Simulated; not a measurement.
RbLiMo3O10: geometry relaxation (part 1 of 5)

System: RbLiMo3O10 (60 atoms in the cell).
Method: DFT, PBE, plane-wave PAW, default files, scalar-relativistic, no spin polarisation.

The structure derives from an entry of the Crystallography Open Database. It belongs to a series of runs on one base structure; here: ions relaxed at fixed cell.

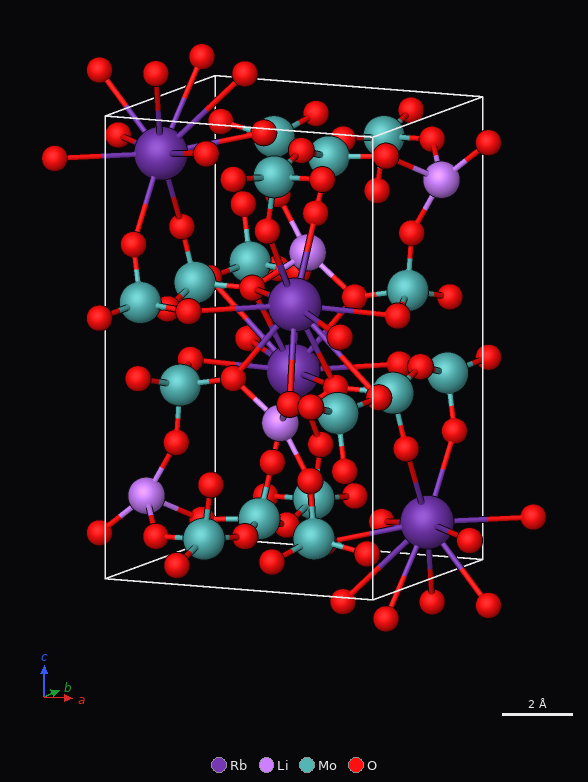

*The structure as given in the input (ball-and-stick view of the cell of the calculation, seen at an oblique angle; bonded neighbours outside the cell are drawn too).*

## The input
```yaml
crystal:
  lattice:
    - [8.532, 0.0, 0.0]
    - [0.0, 7.552, 0.0]
    - [0.0, 0.0, 13.582]
  atoms:
    - { symbol: Rb, position: [0.39468, 0.75, 0.40239] }
    - { symbol: Rb, position: [0.10532, 0.25, 0.90239] }
    - { symbol: Rb, position: [0.89468, 0.75, 0.09761] }
    - { symbol: Rb, position: [0.60532, 0.25, 0.59761] }
    - { symbol: Li, position: [0.0514, 0.25, 0.1599] }
    - { symbol: Li, position: [0.4486, 0.75, 0.6599] }
    - { symbol: Li, position: [0.5514, 0.25, 0.3401] }
    - { symbol: Li, position: [0.9486, 0.75, 0.8401] }
    - { symbol: Mo, position: [0.17737, 0.25, 0.40474] }
    - { symbol: Mo, position: [0.32263, 0.75, 0.90474] }
    - { symbol: Mo, position: [0.67737, 0.25, 0.09526] }
    - { symbol: Mo, position: [0.82263, 0.75, 0.59526] }
    - { symbol: Mo, position: [0.86935, 0.99892, 0.39722] }
    - { symbol: Mo, position: [0.63065, 0.00108, 0.89722] }
    - { symbol: Mo, position: [0.36935, 0.50108, 0.10278] }
    - { symbol: Mo, position: [0.13065, 0.49892, 0.60278] }
    - { symbol: Mo, position: [0.13065, 0.00108, 0.60278] }
    - { symbol: Mo, position: [0.36935, 0.99892, 0.10278] }
    - { symbol: Mo, position: [0.63065, 0.49892, 0.89722] }
    - { symbol: Mo, position: [0.86935, 0.50108, 0.39722] }
    - { symbol: O, position: [0.1178, 0.0119, 0.43666] }
    - { symbol: O, position: [0.3822, 0.9881, 0.93666] }
    - { symbol: O, position: [0.6178, 0.4881, 0.06334] }
    - { symbol: O, position: [0.8822, 0.5119, 0.56334] }
    - { symbol: O, position: [0.8822, 0.9881, 0.56334] }
    - { symbol: O, position: [0.6178, 0.0119, 0.06334] }
    - { symbol: O, position: [0.3822, 0.5119, 0.93666] }
    - { symbol: O, position: [0.1178, 0.4881, 0.43666] }
    - { symbol: O, position: [0.9193, 0.25, 0.4114] }
    - { symbol: O, position: [0.5807, 0.75, 0.9114] }
    - { symbol: O, position: [0.4193, 0.25, 0.0886] }
    - { symbol: O, position: [0.0807, 0.75, 0.5886] }
    - { symbol: O, position: [0.8701, 0.75, 0.4325] }
    - { symbol: O, position: [0.6299, 0.25, 0.9325] }
    - { symbol: O, position: [0.3701, 0.75, 0.0675] }
    - { symbol: O, position: [0.1299, 0.25, 0.5675] }
    - { symbol: O, position: [0.3759, 0.25, 0.4282] }
    - { symbol: O, position: [0.1241, 0.75, 0.9282] }
    - { symbol: O, position: [0.8759, 0.25, 0.0718] }
    - { symbol: O, position: [0.6241, 0.75, 0.5718] }
    - { symbol: O, position: [0.1627, 0.25, 0.28] }
    - { symbol: O, position: [0.3373, 0.75, 0.78] }
    - { symbol: O, position: [0.6627, 0.25, 0.22] }
    - { symbol: O, position: [0.8373, 0.75, 0.72] }
    - { symbol: O, position: [0.6725, 0.0401, 0.404] }
    - { symbol: O, position: [0.8275, 0.9599, 0.904] }
    - { symbol: O, position: [0.1725, 0.4599, 0.096] }
    - { symbol: O, position: [0.3275, 0.5401, 0.596] }
    - { symbol: O, position: [0.3275, 0.9599, 0.596] }
    - { symbol: O, position: [0.1725, 0.0401, 0.096] }
    - { symbol: O, position: [0.8275, 0.5401, 0.904] }
    - { symbol: O, position: [0.6725, 0.4599, 0.404] }
    - { symbol: O, position: [0.9068, 0.9701, 0.276] }
    - { symbol: O, position: [0.5932, 0.0299, 0.776] }
    - { symbol: O, position: [0.4068, 0.5299, 0.224] }
    - { symbol: O, position: [0.0932, 0.4701, 0.724] }
    - { symbol: O, position: [0.0932, 0.0299, 0.724] }
    - { symbol: O, position: [0.4068, 0.9701, 0.224] }
    - { symbol: O, position: [0.5932, 0.4701, 0.776] }
    - { symbol: O, position: [0.9068, 0.5299, 0.276] }
kpoints:
  mp_grid: { grid: [3, 3, 2] }
scf:
  occupations: { method: fermi_dirac, width: 0.02 }
hamiltonian:
  xc: pbe
  pseudopotentials: { kind: paw }
output:
  forces: true
  stress: true
  populations: true
  efg:
    quadrupole_moments_barn: { Rb: 0.1335, Li: -0.0401, Mo: -0.022, O: -0.02558 }
    contact_densities: true
relax:
  f_tol: 0.02
  max_steps: 60
```

Machine: 4 threads of an x86-64 CPU, shared host.

Command:
```bash
dft run input.yaml --threads 4 --pin off --max-ram 8192MiB --backend cpu --events-out ev --progress --plain --runs-dir out
```

## The program's output
```
Warning: output.stress: scf.convergence.dr2_threshold = 1e-7 eV (the SCF's general default) is looser than the 6e-9 eV advised for a printed stress (1e-10 eV for each atom of the cell: 60). What an SCF threshold leaves in a stress goes as its square root, and in the free energy as the threshold itself, and one threshold admits the most on a small cell: of the crystals measured, under no hybrid functional and no lock of the moments, on runs that ended without the residual-converged pass, on stresses that held no estimate of that error, the worst erred by over 100 MPa in a component at 1e-7 eV an atom and by under 5 at 1e-10. Every solve of this run answers to scf.convergence.dr2_threshold, and the tensor of one is reported: a single SCF on the reported geometry and on this run's grids (its basis.xc_grid and basis.ecutrho_ratio typed), with scf.convergence.dr2_threshold at 6e-9 eV or tighter, prints it and tightens no other solve. Else set scf.convergence.dr2_threshold to 6e-9 eV or tighter. The threshold is an SCF's pass mark: one that does not reach it within its budget of iterations ends unconverged, or closes short of it on a stop that the run arms, and scf.convergence.dr2_threshold's page says what that costs each kind of run
Rb, Mo: output.efg is read without spin–orbit coupling, which moves field gradients at and beside such atoms by some per cent and up to a factor of two; PAW files take it under magnetization.noncollinear and magnetization.spin_orbit
Engine: dft, x86_64-unknown-linux-gnu
Pseudopotentials: kind: paw
Pseudopotential: Rb, paw, valence charge 9, recommended cutoff 420 eV (normal), Rb.paw
Pseudopotential: Li, paw, valence charge 3, recommended cutoff 420 eV (normal), Li.paw
Pseudopotential: Mo, paw, valence charge 14, recommended cutoff 420 eV (normal), Mo.paw
Pseudopotential: O, paw, valence charge 6, recommended cutoff 420 eV (normal), O.paw
Functional definition: PBE
  parameter kappa = 0.804
  parameter beta = 0.06672455060314922
  exchange = pbe_x(kappa = kappa, mu = beta*pi^2/3)
  correlation = pbe_c(beta = beta)
Crystal: 60 atoms, lattice volume = 875.138 Å³
Basis set: ecut = 420 eV, 17097 PW (Γ), exchange–correlation on 120×108×192 points (8 copies of the dense FFT grid, shifted against one another)
Bands: 288, of which v1, the nominal top of the filled ones, is band 228 counted from 1 (227 counted from 0)
Symmetry: 8 space group operations
Space group: Pnma (ITA 62), of the structure as read, at distance tolerance 9.6e-5 Å
k-points: 8 of 18
Non-local potential: Rb, projectors of the file, l = 0: 3, l = 1: 2, l = 2: 2
Non-local potential: Li, projectors of the file, l = 0: 3, l = 1: 2, l = 2: 1
Non-local potential: Mo, projectors of the file, l = 0: 3, l = 1: 2, l = 2: 2, l = 3: 1
Non-local potential: O, projectors of the file, l = 0: 2, l = 1: 2, l = 2: 1
PAW form: soft (Blöchl's): semilocal exchange-correlation on the pseudo side does not see the compensation charge
PAW one-centre angular grid: Rb, 110 points (default); XC on 64 Gauss nodes
PAW one-centre angular grid: Li, 110 points (default); XC on 64 Gauss nodes
PAW one-centre angular grid: Mo, 590 points (default); XC on 64 Gauss nodes
PAW one-centre angular grid: O, 110 points (default); XC on 64 Gauss nodes
Initial density: superposition of atomic densities (neutral atoms: chi_scale 0, normalization atom), corrected by the library's trained network
Initial wavefunctions: pseudopotential atomic-orbital guess
Functional: x = pbe(κ = 0.804, μ = 0.2195149727645171), c = pbe(β = 0.06672455060314922)
SCF iter   1: F=—  HF=-96081.741375 eV  |F-HF|=—  |Δ(HF+E_count)|=         —  Δρ=4.66e-3  dr2=1.86e-1  ethr=1.77e-3  ⟨swp⟩=6.4  Hψ=9213  notcnv=0
preconditioner: auto → Resta (q_TF=auto, 2.447 Å⁻¹)  ε∞=4.9  [insulator: Δε(μ)=3.043 eV  Ē_g=11.854 eV  σ=0.020 eV  W_gap=1.00  n_scr=216 (ndim 8)  ℏωp=23.5 eV  f_vac=0.162  D(μ)=0.00/eV (n_scr^D=0)  ε∞_Penn≈4.9]
SCF iter   2: F=—  HF=-96081.723787 eV  |F-HF|=—  |Δ(HF+E_count)|=   1.76e-2  Δρ=2.70e-3  dr2=3.98e-2  ethr=4.08e-5  ⟨swp⟩=2.1  Hψ=4009  notcnv=0  defer=424
SCF iter   3: F=—  HF=-96081.723070 eV  |F-HF|=—  |Δ(HF+E_count)|=   7.17e-4  Δρ=1.38e-3  dr2=2.32e-2  ethr=8.74e-6  ⟨swp⟩=2.0  Hψ=3133  notcnv=0  defer=424
SCF iter   4: F=—  HF=-96081.721569 eV  |F-HF|=—  |Δ(HF+E_count)|=   1.50e-3  Δρ=5.00e-4  dr2=2.58e-3  ethr=5.08e-6  ⟨swp⟩=2.0  Hψ=2760  notcnv=0  defer=424
SCF iter   5: F=—  HF=-96081.720726 eV  |F-HF|=—  |Δ(HF+E_count)|=   8.44e-4  Δρ=2.85e-4  dr2=7.65e-4  ethr=5.67e-7  ⟨swp⟩=2.0  Hψ=2949  notcnv=0  defer=424
SCF iter   6: F=—  HF=-96081.720723 eV  |F-HF|=—  |Δ(HF+E_count)|=   2.71e-6  Δρ=1.08e-4  dr2=1.23e-4  ethr=1.68e-7  ⟨swp⟩=2.0  Hψ=2801  notcnv=0  defer=424
SCF iter   7: F=—  HF=-96081.720756 eV  |F-HF|=—  |Δ(HF+E_count)|=   3.28e-5  Δρ=7.99e-5  dr2=5.74e-5  ethr=2.69e-8  ⟨swp⟩=2.0  Hψ=3184  notcnv=0  defer=424
SCF iter   8: F=-96081.720755 eV  HF=-96081.720754 eV  |F-HF|=1.42e-6  |Δ(HF+E_count)|=   1.68e-6  Δρ=1.83e-5  dr2=3.20e-6  ethr=2.19e-9  ⟨swp⟩=2.1  Hψ=7276  notcnv=0
SCF 1 converged in 8 iterations: F = -96081.720755 eV  dr2 = 3.20e-6
  greatest PAW one-centre occupation: 1.000 electrons in one spin orbital (limit 2), on the Li atom at site 7 (counted from 0), in its partial waves of l = 0
relax step   1: F+E_penalty+E_count = -96081.72075540 eV  Δ(F+E_penalty+E_count) = +0.000e0 eV  max|allowed force component| = 1.376e0 eV/Å  Δτ_max = 0.0000 Å  (8 SCF iters, dr2 threshold 1.00e-5 eV, accepted)
Initial density: handed on by an earlier stage of this run
Initial wavefunctions: those handed on with the density
iter 1 solved again at ethr=7.52e-5 eV; its pass at ethr=3.10e-3 eV (dr2=3.43e-1 eV) is discarded
SCF iter   1: F=—  HF=-96082.241676 eV  |F-HF|=—  |Δ(HF+E_count)|=         —  Δρ=6.28e-3  dr2=3.47e-1  ethr=7.52e-5  ⟨swp⟩=1.4  Hψ=6366  notcnv=0  defer=424
preconditioner: auto → Resta (q_TF=auto, 2.447 Å⁻¹)  ε∞=5.1  [insulator: Δε(μ)=2.837 eV  Ē_g=11.660 eV  σ=0.020 eV  W_gap=1.00  n_scr=216 (ndim 8)  ℏωp=23.5 eV  f_vac=0.154  D(μ)=0.00/eV (n_scr^D=0)  ε∞_Penn≈5.1]
SCF iter   2: F=—  HF=-96082.206604 eV  |F-HF|=—  |Δ(HF+E_count)|=   3.51e-2  Δρ=3.91e-3  dr2=1.02e-1  ethr=7.52e-5  ⟨swp⟩=2.0  Hψ=2838  notcnv=0  defer=424
SCF iter   3: F=—  HF=-96082.195070 eV  |F-HF|=—  |Δ(HF+E_count)|=   1.15e-2  Δρ=2.19e-3  dr2=4.43e-2  ethr=2.25e-5  ⟨swp⟩=2.0  Hψ=3194  notcnv=0  defer=424
SCF iter   4: F=—  HF=-96082.188919 eV  |F-HF|=—  |Δ(HF+E_count)|=   6.15e-3  Δρ=6.36e-4  dr2=2.68e-3  ethr=9.71e-6  ⟨swp⟩=1.4  Hψ=2422  notcnv=0  defer=424
SCF iter   5: F=—  HF=-96082.188679 eV  |F-HF|=—  |Δ(HF+E_count)|=   2.40e-4  Δρ=2.28e-4  dr2=4.08e-4  ethr=5.88e-7  ⟨swp⟩=2.1  Hψ=3260  notcnv=0  defer=424
SCF iter   6: F=-96082.188679 eV  HF=-96082.188683 eV  |F-HF|=4.24e-6  |Δ(HF+E_count)|=   3.98e-6  Δρ=6.68e-5  dr2=6.11e-5  ethr=2.19e-8  ⟨swp⟩=2.9  Hψ=6816  notcnv=0
SCF 2 converged in 6 iterations: F = -96082.188679 eV  dr2 = 6.11e-5
[... from here on the iterations of each SCF are left out, up to the last one ...]
relax step   2: F+E_penalty+E_count = -96082.18867921 eV  Δ(F+E_penalty+E_count) = -4.679e-1 eV  max|allowed force component| = 2.614e-1 eV/Å  Δτ_max = 0.0498 Å  (6 SCF iters, dr2 threshold 1.00e-4 eV, accepted)
[... from here on the SCF iterations and repeated set-up lines of each step are left out, up to the last step ...]
SCF 3 converged in 8 iterations: F = -96082.215271 eV  dr2 = 9.50e-7
relax step   3: F+E_penalty+E_count = -96082.21527066 eV  Δ(F+E_penalty+E_count) = -2.659e-2 eV  max|allowed force component| = 1.076e-1 eV/Å  Δτ_max = 0.0296 Å  (8 SCF iters, dr2 threshold 4.27e-6 eV, accepted)
SCF 4 converged in 7 iterations: F = -96082.225739 eV  dr2 = 5.23e-7
relax step   4: F+E_penalty+E_count = -96082.22573881 eV  Δ(F+E_penalty+E_count) = -1.047e-2 eV  max|allowed force component| = 9.356e-2 eV/Å  Δτ_max = 0.0158 Å  (7 SCF iters, dr2 threshold 7.24e-7 eV, accepted)
SCF 5 converged in 8 iterations: F = -96082.234959 eV  dr2 = 3.09e-7
relax step   5: F+E_penalty+E_count = -96082.23495891 eV  Δ(F+E_penalty+E_count) = -9.220e-3 eV  max|allowed force component| = 3.172e-2 eV/Å  Δτ_max = 0.0365 Å  (8 SCF iters, dr2 threshold 1.48e-6 eV, accepted)
SCF 6 converged in 9 iterations: F = -96082.238028 eV  dr2 = 3.32e-8
relax step   6: F+E_penalty+E_count = -96082.23802849 eV  Δ(F+E_penalty+E_count) = -3.070e-3 eV  max|allowed force component| = 2.154e-2 eV/Å  Δτ_max = 0.0159 Å  (9 SCF iters, accepted)
SCF 7 converged in 10 iterations: F = -96082.240457 eV  dr2 = 1.23e-8
relax step   7: F+E_penalty+E_count = -96082.24045705 eV  Δ(F+E_penalty+E_count) = -2.429e-3 eV  max|allowed force component| = 3.099e-2 eV/Å  Δτ_max = 0.0178 Å  (10 SCF iters, accepted)
SCF 8 converged in 8 iterations: F = -96082.240792 eV  dr2 = 7.78e-8
relax step   8: F+E_penalty+E_count = -96082.24079225 eV  Δ(F+E_penalty+E_count) = -3.352e-4 eV  max|allowed force component| = 2.826e-2 eV/Å  Δτ_max = 0.0084 Å  (8 SCF iters, dr2 threshold 4.43e-7 eV, accepted)
SCF 9 converged in 7 iterations: F = -96082.240986 eV  dr2 = 3.09e-7
relax step   9: F+E_penalty+E_count = -96082.24098634 eV  Δ(F+E_penalty+E_count) = -1.941e-4 eV  max|allowed force component| = 2.355e-2 eV/Å  Δτ_max = 0.0050 Å  (7 SCF iters, dr2 threshold 6.64e-7 eV, accepted)
SCF iter   1: F=—  HF=-96082.242622 eV  |F-HF|=—  |Δ(HF+E_count)|=         —  Δρ=2.52e-4  dr2=4.61e-4  ethr=7.23e-7  ⟨swp⟩=2.0  Hψ=4152  notcnv=0  defer=424
preconditioner: auto → Resta (q_TF=auto, 2.447 Å⁻¹)  ε∞=5.1  [insulator: Δε(μ)=2.829 eV  Ē_g=11.614 eV  σ=0.020 eV  W_gap=1.00  n_scr=216 (ndim 8)  ℏωp=23.5 eV  f_vac=0.154  D(μ)=0.00/eV (n_scr^D=0)  ε∞_Penn≈5.1]
SCF iter   2: F=—  HF=-96082.242573 eV  |F-HF|=—  |Δ(HF+E_count)|=   4.94e-5  Δρ=1.53e-4  dr2=1.58e-4  ethr=1.01e-7  ⟨swp⟩=2.2  Hψ=3232  notcnv=0  defer=424
SCF iter   3: F=—  HF=-96082.242551 eV  |F-HF|=—  |Δ(HF+E_count)|=   2.18e-5  Δρ=8.56e-5  dr2=6.05e-5  ethr=3.46e-8  ⟨swp⟩=2.0  Hψ=3022  notcnv=0  defer=424
SCF iter   4: F=—  HF=-96082.241144 eV  |F-HF|=—  |Δ(HF+E_count)|=   1.41e-3  Δρ=2.03e-5  dr2=3.58e-6  ethr=1.33e-8  ⟨swp⟩=2.1  Hψ=3199  notcnv=0  defer=424
SCF iter   5: F=—  HF=-96082.241144 eV  |F-HF|=—  |Δ(HF+E_count)|=   1.07e-8  Δρ=1.25e-5  dr2=1.35e-6  ethr=7.85e-10  ⟨swp⟩=2.0  Hψ=3080  notcnv=0  defer=424
SCF iter   6: F=—  HF=-96082.241144 eV  |F-HF|=—  |Δ(HF+E_count)|=   5.54e-8  Δρ=5.93e-6  dr2=3.23e-7  ethr=2.95e-10  ⟨swp⟩=2.0  Hψ=2607  notcnv=0  defer=424
SCF iter   7: F=-96082.241144 eV  HF=-96082.241144 eV  |F-HF|=8.28e-9  |Δ(HF+E_count)|=   1.49e-8  Δρ=2.21e-6  dr2=6.59e-8  ethr=2.19e-11  ⟨swp⟩=4.0  Hψ=6837  notcnv=0
SCF 10 converged in 7 iterations: F = -96082.241144 eV  dr2 = 6.59e-8
relax step  10: F+E_penalty+E_count = -96082.24114429 eV  Δ(F+E_penalty+E_count) = -1.580e-4 eV  max|allowed force component| = 6.952e-3 eV/Å  Δτ_max = 0.0022 Å  (7 SCF iters, accepted)
```

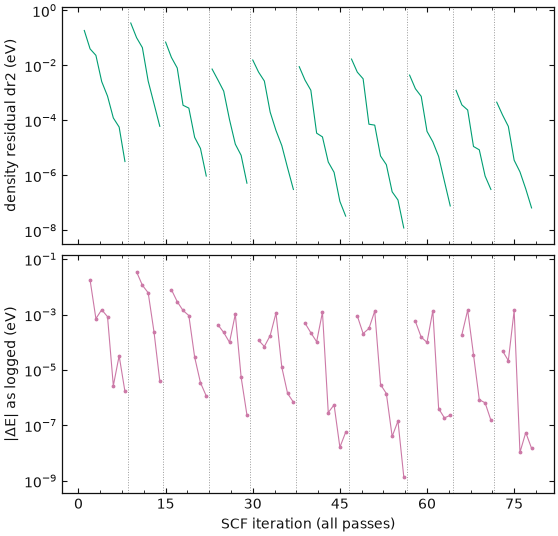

*Convergence of the self-consistent field: density residual dr2 and size of the energy change against the SCF iteration. The dotted lines part the SCF passes of the relaxation: geometry steps, rejected trials and re-solves on a re-selected basis.*

The 10 passes take 6 to 10 iterations each, 78 in all.

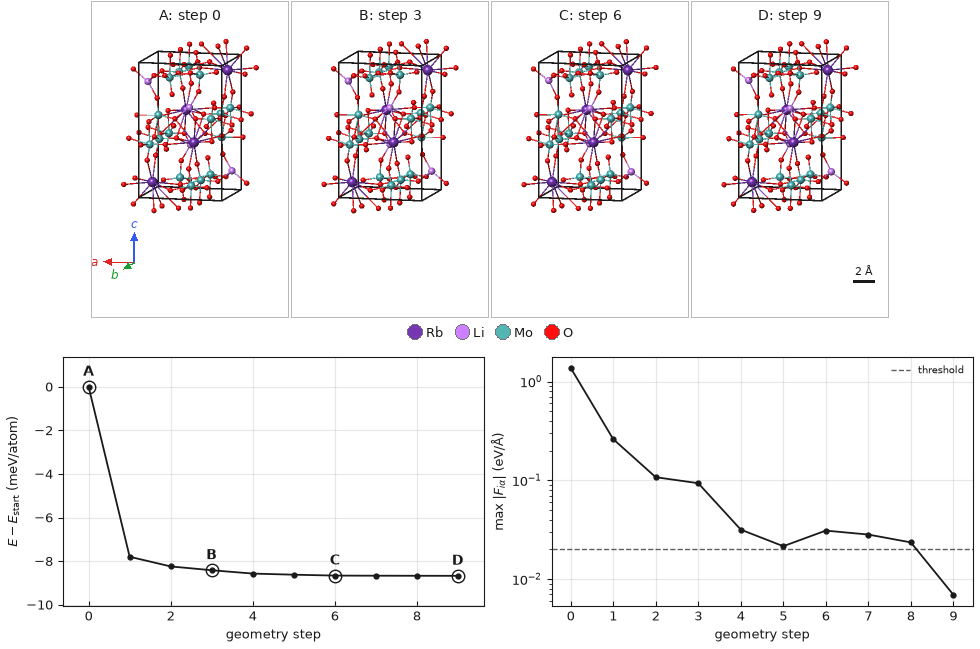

*Frames of the relaxation (ball-and-stick view of the cell of the calculation, with bonded neighbours outside it, seen at an oblique angle) above the curves, on which the letters mark them (the first geometry is step 0 here and step 1 in the log).*

Cost: the run behind this (60 atoms in its input) took 5.1 min of wall time on 4 threads (processor not recorded). The program was a development build.
